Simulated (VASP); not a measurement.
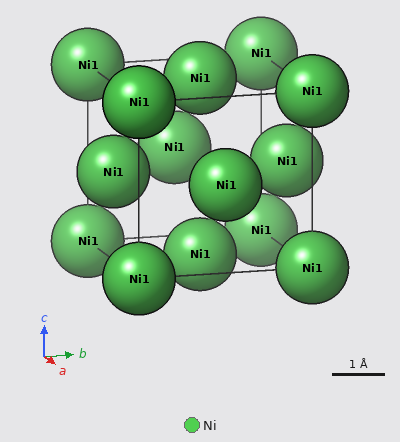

**Figure 1.** The input geometry (spheres-only view of the cell 4 times as large as that of the calculation, set on its symmetry axes, seen slightly off an axis; atoms are numbered from 1 in the order of the input).

# Geometry relaxation, with input and output: Ni (part 1 of 2)

- system: Ni (Fm-3m, 1 atom in the cell)
- method: Kohn-Sham DFT of a periodic cell, PBE, VASP PAW PBE potentials, recommended, spin-polarised (VASP 6.6.1)

The structure derives from an entry of the Crystallography Open Database.

OSZICAR
```
N       E                     dE             d eps       ncg     rms          rms(c)
DAV:   1     0.961303080518E+01    0.96130E+01   -0.31499E+03 10027   0.772E+02
DAV:   2    -0.636434629056E+01   -0.15977E+02   -0.15262E+02  9318   0.114E+02
DAV:   3    -0.650359218584E+01   -0.13925E+00   -0.13909E+00 10621   0.127E+01
DAV:   4    -0.650427793326E+01   -0.68575E-03   -0.68572E-03 10095   0.815E-01
DAV:   5    -0.650428796262E+01   -0.10029E-04   -0.10029E-04 10148   0.838E-02    0.981E+00
DAV:   6    -0.577247409319E+01    0.73181E+00   -0.16913E+01  9631   0.569E+01    0.532E+00
DAV:   7    -0.545920886600E+01    0.31327E+00   -0.26569E+00  9681   0.209E+01    0.173E+00
DAV:   8    -0.544606710877E+01    0.13142E-01   -0.15749E-02 12172   0.125E+00    0.844E-01
DAV:   9    -0.544389689779E+01    0.21702E-02   -0.16624E-03 12842   0.354E-01    0.236E-01
DAV:  10    -0.544351807454E+01    0.37882E-03   -0.31301E-04 11843   0.129E-01    0.425E-02
DAV:  11    -0.544349745198E+01    0.20623E-04   -0.47452E-05 11483   0.626E-02    0.266E-02
DAV:  12    -0.544349772536E+01   -0.27339E-06   -0.77357E-07 10034   0.850E-03    0.678E-03
DAV:  13    -0.544349763243E+01    0.92934E-07   -0.23870E-07  8896   0.575E-03
   1 F= -.54434976E+01 E0= -.54390150E+01  d E =-.544350E+01  mag=     0.6254
       N       E                     dE             d eps       ncg     rms          rms(c)
DAV:   1    -0.914201563587E+01   -0.36985E+01   -0.60604E+01  9614   0.115E+02    0.173E+01
DAV:   2    -0.604034452491E+01    0.31017E+01   -0.39908E+01  9583   0.101E+02    0.595E+00
DAV:   3    -0.544567613071E+01    0.59467E+00   -0.43836E+00  9567   0.307E+01    0.270E+00
DAV:   4    -0.537330486638E+01    0.72371E-01   -0.51426E-02 11196   0.184E+00    0.136E+00
DAV:   5    -0.535253618681E+01    0.20769E-01   -0.24447E-02 11081   0.120E+00    0.658E-01
DAV:   6    -0.535273473312E+01   -0.19855E-03   -0.15914E-03 10324   0.552E-01    0.182E-01
DAV:   7    -0.535275141731E+01   -0.16684E-04   -0.48162E-05 10288   0.884E-02    0.829E-02
DAV:   8    -0.535274258997E+01    0.88273E-05   -0.56725E-06  9819   0.256E-02    0.954E-03
DAV:   9    -0.535274095738E+01    0.16326E-05   -0.60251E-07  9322   0.952E-03    0.582E-03
DAV:  10    -0.535274100990E+01   -0.52523E-07   -0.20917E-08  4692   0.171E-03
   2 F= -.53527410E+01 E0= -.53490670E+01  d E =0.907566E-01  mag=     0.6066
       N       E                     dE             d eps       ncg     rms          rms(c)
DAV:   1    -0.735826352146E+01   -0.20055E+01   -0.31575E+01  9503   0.917E+01    0.115E+01
DAV:   2    -0.597343351334E+01    0.13848E+01   -0.26159E+01  9614   0.618E+01    0.538E+00
DAV:   3    -0.551088725764E+01    0.46255E+00   -0.34284E+00  9551   0.270E+01    0.227E+00
DAV:   4    -0.547298438501E+01    0.37903E-01   -0.36506E-02 11020   0.163E+00    0.101E+00
DAV:   5    -0.546825984159E+01    0.47245E-02   -0.90599E-03 11114   0.742E-01    0.271E-01
DAV:   6    -0.546850044661E+01   -0.24061E-03   -0.70705E-04 10576   0.284E-01    0.913E-02
DAV:   7    -0.546858683761E+01   -0.86391E-04   -0.49280E-05 11612   0.573E-02    0.635E-02
DAV:   8    -0.546859511761E+01   -0.82800E-05   -0.26130E-05 10112   0.601E-02    0.126E-02
DAV:   9    -0.546859548340E+01   -0.36579E-06   -0.57674E-07  9854   0.107E-02    0.229E-03
DAV:  10    -0.546859544894E+01    0.34463E-07   -0.16360E-08  4688   0.189E-03
   3 F= -.54685954E+01 E0= -.54643934E+01  d E =-.250978E-01  mag=     0.6200
       N       E                     dE             d eps       ncg     rms          rms(c)
DAV:   1    -0.546890292552E+01   -0.30744E-03   -0.46973E-03  9542   0.104E+00    0.142E-01
DAV:   2    -0.546869795685E+01    0.20497E-03   -0.40691E-03  9599   0.850E-01    0.695E-02
DAV:   3    -0.546862232109E+01    0.75636E-04   -0.56165E-04  9529   0.332E-01    0.223E-02
DAV:   4    -0.546861686374E+01    0.54574E-05   -0.36686E-06 10254   0.147E-02    0.127E-02
DAV:   5    -0.546861630392E+01    0.55982E-06   -0.12729E-06 11546   0.785E-03    0.193E-03
DAV:   6    -0.546861622778E+01    0.76140E-07   -0.29190E-08  4629   0.137E-03
   4 F= -.54686162E+01 E0= -.54644216E+01  d E =-.251186E-01  mag=     0.6198
```

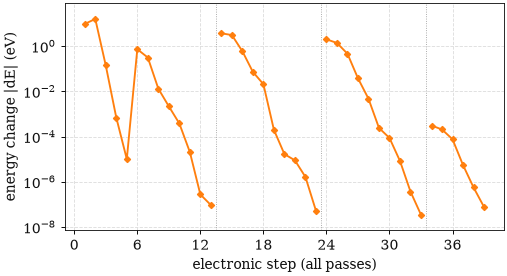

**Figure 2.** Convergence of the self-consistent field: energy change |dE| against the electronic step. Each stretch between dotted lines is the SCF of one geometry step of a relaxation. The 4 ionic steps take 6 to 13 electronic steps each. The density is held fixed in the first few steps, and dE rises again when its update begins.

Parts of OUTCAR
```
EDIFF = 1E-7
   EDIFFG = -0.002
   ENCUT = 250
   GGA = PE
   IBRION = 2
   ISIF = 3
   ISMEAR = 0
   ISPIN = 2
   LASPH = True
   LORBIT = 11
   LREAL = False
   NELM = 100
   NSW = 80
   PREC = Accurate

 ion  position               nearest neighbor table
   1  0.000  0.000  0.000-

  LATTYP: Found a face centered cubic cell.
 ALAT       =     3.5238700000

  Lattice vectors:

 A1 = (   0.0000000000,   1.7619350000,   1.7619350000)
 A2 = (   1.7619350000,   0.0000000000,   1.7619350000)
 A3 = (   1.7619350000,   1.7619350000,   0.0000000000)

Analysis of symmetry for initial positions (statically):
=====================================================================
 Subroutine PRICEL returns:
 Original cell was already a primitive cell.

 Routine SETGRP: Setting up the symmetry group for a
 face centered cubic supercell.

 Subroutine GETGRP returns: Found 48 space group operations
 (whereof 48 operations were pure point group operations)
 out of a pool of 48 trial point group operations.

The static configuration has the point symmetry O_h .

Analysis of symmetry for dynamics (positions and initial velocities):
=====================================================================
 Subroutine PRICEL returns:
 Original cell was already a primitive cell.

 Routine SETGRP: Setting up the symmetry group for a
 face centered cubic supercell.

 Subroutine GETGRP returns: Found 48 space group operations
 (whereof 48 operations were pure point group operations)
 out of a pool of 48 trial point group operations.

The dynamic configuration has the point symmetry O_h .

Analysis of structural, dynamic, and magnetic symmetry:
=====================================================================
 Subroutine PRICEL returns:
 Original cell was already a primitive cell.

 Routine SETGRP: Setting up the symmetry group for a
 face centered cubic supercell.

 Subroutine GETGRP returns: Found 48 space group operations
 (whereof 48 operations were pure point group operations)
 out of a pool of 48 trial point group operations.

The overall configuration has the point symmetry O_h .

 Subroutine INISYM returns: Found 48 space group operations
 (whereof 48 operations are pure point group operations),
 and found     1 'primitive' translations

----------------------------------------------------------------------------------------

                                     Primitive cell

  volume of cell :      10.9396

  direct lattice vectors                    reciprocal lattice vectors
     0.000000000  1.761935000  1.761935000    -0.283778914  0.283778914  0.283778914
     1.761935000  0.000000000  1.761935000     0.283778914 -0.283778914  0.283778914
     1.761935000  1.761935000  0.000000000     0.283778914  0.283778914 -0.283778914

  length of vectors
     2.491752373  2.491752373  2.491752373     0.491519496  0.491519496  0.491519496

  position of ions in fractional coordinates (direct lattice)
     0.000000000  0.000000000  0.000000000

  ion indices of the primitive-cell ions
   primitive index   ion index
                 1           1

----------------------------------------------------------------------------------------

 KPOINTS: k-points

Automatic generation of k-mesh.
 Grid dimensions read from file:
 generate k-points for:   20   20   20

 Generating k-lattice:

  Cartesian coordinates                     Fractional coordinates (reciprocal lattice)
    -0.014188946  0.014188946  0.014188946     0.050000000  0.000000000  0.000000000
     0.014188946 -0.014188946  0.014188946     0.000000000  0.050000000  0.000000000
     0.014188946  0.014188946 -0.014188946     0.000000000  0.000000000  0.050000000

  Length of vectors
     0.024575975  0.024575975  0.024575975

  Shift w.r.t. Gamma in fractional coordinates (k-lattice)
     0.000000000  0.000000000  0.000000000

 Subroutine IBZKPT returns following result:
 ===========================================

 Found    256 irreducible k-points:

 Following reciprocal coordinates:
            Coordinates               Weight
  0.000000  0.000000  0.000000      1.000000
  0.050000  0.000000  0.000000      8.000000
  0.100000  0.000000  0.000000      8.000000
  0.150000  0.000000  0.000000      8.000000
  0.200000  0.000000  0.000000      8.000000
  0.250000  0.000000  0.000000      8.000000
  0.300000  0.000000  0.000000      8.000000
  0.350000  0.000000  0.000000      8.000000
  0.400000  0.000000  0.000000      8.000000
  0.450000  0.000000  0.000000      8.000000
  0.500000  0.000000  0.000000      4.000000
  0.050000  0.050000  0.000000      6.000000
  0.100000  0.050000  0.000000     24.000000
  0.150000  0.050000  0.000000     24.000000
  0.200000  0.050000  0.000000     24.000000
  0.250000  0.050000  0.000000     24.000000
  0.300000  0.050000  0.000000     24.000000
  0.350000  0.050000  0.000000     24.000000
  0.400000  0.050000  0.000000     24.000000
  0.450000  0.050000  0.000000     24.000000
  0.500000  0.050000  0.000000     24.000000
 -0.450000  0.050000  0.000000     24.000000
 -0.400000  0.050000  0.000000     24.000000
 -0.350000  0.050000  0.000000     24.000000
 [... further k-points ...]
   k-points           NKPTS =    256   k-points in BZ     NKDIM =    256   number of bands    NBANDS=      9
   number of dos      NEDOS =    301   number of ions     NIONS =      1
   total plane-waves  NPLWV =   2744
   dimension x,y,z NGX =    14 NGY =   14 NGZ =   14
   dimension x,y,z NGXF=    28 NGYF=   28 NGZF=   28
   ions per type =               1
   NGX,Y,Z   is equivalent  to a cutoff of   9.34,  9.34,  9.34 a.u.
   NGXF,Y,Z  is equivalent  to a cutoff of  18.68, 18.68, 18.68 a.u.
 SYSTEM =  unknown system
   PREC   = accura    normal or accurate (medium, high low for compatibility)
   ISTART =      0    job   : 0-new  1-cont  2-samecut
   ICHARG =      2    charge: 1-file 2-atom 10-const
   ISPIN  =      2    spin polarized calculation?
   LNONCOLLINEAR =      F non collinear calculations
   LSORBIT =      F    spin-orbit coupling
   LASPH  =      T    aspherical Exc in radial PAW
   ENCUT  =  250.0 eV  18.37 Ry    4.29 a.u.   3.21  3.21  3.21*2*pi/ulx,y,z
   NELM   =    100;   NELMIN=  2; NELMDL= -5     # of ELM steps
   EDIFF  = 0.1E-06   stopping-criterion for ELM
   LREAL  =      F    real-space projection
   EDIFFG = -.2E-02   stopping-criterion for IOM
   NSW    =     80    number of steps for IOM
   IBRION =      2    ionic relax: 0-MD 1-quasi-New 2-CG
   NFREE  =      1    steps in history (QN), initial steepest desc. (CG)
   ISIF   =      3    stress and relaxation
   ISYM   =      2    0-nonsym 1-usesym 2-fastsym
   POTIM  = 0.5000    time-step for ionic-motion
   TEBEG  =    0.0;   TEEND  =   0.0 temperature during run
   PSTRESS=    0.0 pullay stress
   NELECT =      10.0000    total number of electrons
   NUPDOWN=      -1.0000    fix difference up-down
   EMIN   =  10.00;   EMAX   =-10.00  energy-range for DOS
   EFERMI =   0.00;   METHOD = LEGACY
   ISMEAR =     0;   SIGMA  =   0.10  broadening in eV -4-tet -1-fermi 0-gaus
   EFERMI_NEDOS =   21; number of points for ismear=-14 and -15
   IALGO  =     38    algorithm
   IMIX   =      4    mixing-type and parameters
     AMIX     =   0.40;   BMIX     =  1.00
     AMIX_MAG =   1.60;   BMIX_MAG =  1.00
  volume/ion in A,a.u.               =      10.94        73.82
  Fermi-wavevector in a.u.,A,eV,Ry     =   1.588821  3.002436 34.345893  2.524352
  Thomas-Fermi vector in A             =   2.687765
   LORBIT       =     11    0 simple, 1 ext, 2 COOP (PROOUT), +10 PAW based schemes
   GGA     = PE    functional components
   LHFCALC =     F    Hartree Fock is set to
   AEXX    =    0.0000 exact exchange contribution
   IVDW    =     0    specifies the selected vdW correction
   LEPSILON=     F    determine dielectric tensor
   LRPA    =     F    only Hartree local field effects (RPA)
 conjugate gradient relaxation of ions
 spin polarized calculation
 Gauss-broadening in eV      SIGMA  =   0.10
  energy-cutoff  :      250.00
  volume of cell :       10.94
 maximum number of plane-waves:       113
 NGX is ok and might be reduce to    14
   NGX =  7   NGY =  7   NGZ =  7

--------------------------------------- Ionic step        1  -------------------------------------------

 number of electron      10.0000000 magnetization       0.8000000

 number of electron       9.9999995 magnetization       0.6252116

 Free energy of the ion-electron system (eV)
  ---------------------------------------------------
  ext. energy  EPLUGINS =         0.00000000
  ---------------------------------------------------
  free energy    TOTEN  =        -5.44349763 eV

  energy without entropy =       -5.43453238  energy(sigma->0) =       -5.43901501

------------------------ aborting loop because EDIFF is reached ----------------------------------------

  FORCE on cell =-STRESS in cart. coord.  units (eV):
  Direction    XX          YY          ZZ          XY          YZ          ZX
  --------------------------------------------------------------------------------------
  -------------------------------------------------------------------------------------
  Total       -1.0308469     -1.0308469     -1.0308469      0.0000000      0.0000000     -0.0000000
  in kB     -150.9750215   -150.9750215   -150.9750215      0.0000000      0.0000000     -0.0000000
  external PRESSURE =    -150.9750215 kB  Pullay stress =       0.0000000 kB

 VOLUME and BASIS-vectors are now :
 -----------------------------------------------------------------------------
  energy-cutoff  :      250.00
  volume of cell :       10.94
      direct lattice vectors                 reciprocal lattice vectors
     0.000000000  1.761935000  1.761935000    -0.283778914  0.283778914  0.283778914
     1.761935000  0.000000000  1.761935000     0.283778914 -0.283778914  0.283778914
     1.761935000  1.761935000  0.000000000     0.283778914  0.283778914 -0.283778914

 POSITION                                       TOTAL-FORCE (eV/Angst)
 -----------------------------------------------------------------------------------
      0.00000      0.00000      0.00000         0.000000     -0.000000     -0.000000
 -----------------------------------------------------------------------------------
    total drift:                               -0.000000     -0.000000     -0.000000

  FREE ENERGIE OF THE ION-ELECTRON SYSTEM (eV)
  ---------------------------------------------------
  free  energy   TOTEN  =        -5.4434976324 eV

  energy  without entropy=       -5.4345323817  energy(sigma->0) =       -5.43901501

--------------------------------------- Ionic step        2  -------------------------------------------

 number of electron      10.0000045 magnetization       0.6066589

 E-fermi :  11.6369     XC(G=0): -14.1522     alpha+bet :-19.0805

 val. band max:       11.6359215959   @ k =  -0.2500   0.1000   0.0000
 cond. band min:      11.6384606038   @ k =   0.4000   0.4000   0.0000
 fundamental gap:      0.0025390079
 Fermi energy:        11.6368759522

 spin component 1

 k-point     1 :       0.0000    0.0000    0.0000
  band No.  band energies     occupation
      1       1.5490      1.00000
      2       8.7936      1.00000
      3       8.7936      1.00000
      4       8.7936      1.00000
      5      10.2348      1.00000
      6      10.2348      1.00000
      7      36.6290      0.00000
      8      41.6576      0.00000
      9      41.6577      0.00000

 k-point     2 :       0.0500    0.0000    0.0000
  band No.  band energies     occupation
      1       1.6586      1.00000
      2       8.7609      1.00000
      3       8.8211      1.00000
      4       8.8211      1.00000
      5      10.2223      1.00000
      6      10.2223      1.00000
      7      36.4211      0.00000
      8      40.2018      0.00000
      9      41.4650      0.00000

 k-point     3 :       0.1000    0.0000    0.0000
  band No.  band energies     occupation
      1       1.9828      1.00000
      2       8.6712      1.00000
      3       8.8955      1.00000
      4       8.8955      1.00000
      5      10.1943      1.00000
      6      10.1943      1.00000
      7      35.3254      0.00000
      8      38.5056      0.00000
      9      41.0419      0.00000
```

The PBE cell relaxation behind this took 44 s on one MPI rank of AMD EPYC 9R14 (Zen 4). The command was `mpirun -np 1 vasp_std > vasp.out`. The host was shared with other jobs.
